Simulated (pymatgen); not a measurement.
# X-ray and neutron powder patterns of Cr₂GaC

Cr₂GaC, hexagonal, space group P6₃/mmc (No. 194), a = 2.843 Å and c = 12.421 Å (computed by DFT). Both patterns were computed from this one structure by kinematic theory, for Cu Kα₁ radiation (1.5406 Å) and neutrons of 1.909 Å (nuclear scattering alone). The axis d doesn’t depend on the wavelength, so lines of the same planes stand at the same place.

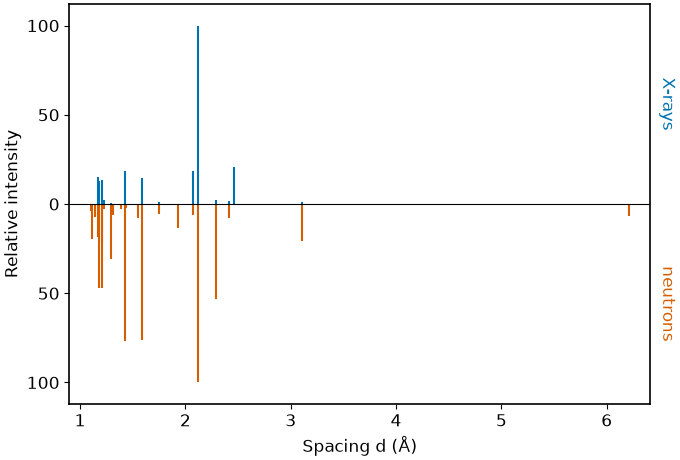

(103), at d = 2.116 Å, is the strongest line with both in the range shown. (106) goes from 15 % with X-rays to 76 % with neutrons. X-rays scatter from electrons, so Ga with 31 of them outweighs C with 6, and the atoms' scattering falls off towards small d. Neutrons scatter from nuclei, without such a fall-off, and with scattering lengths that have nothing to do with the number of electrons: 7.3 fm for Ga, 3.6 fm for Cr and 6.6 fm for C. Both patterns are scaled to their strongest line in the range shown; lines under about 0.5 % are missing. The run says nothing on whether this crystal structure is the stable one.

Wall times of the underlying runs (pymatgen, Cr2GaC), all on 1 thread of Arm Neoverse V2, shared host:

| run | wall time |
| --- | --- |
| X-ray powder pattern | 1.2 s |
| neutron powder pattern | 1.2 s |
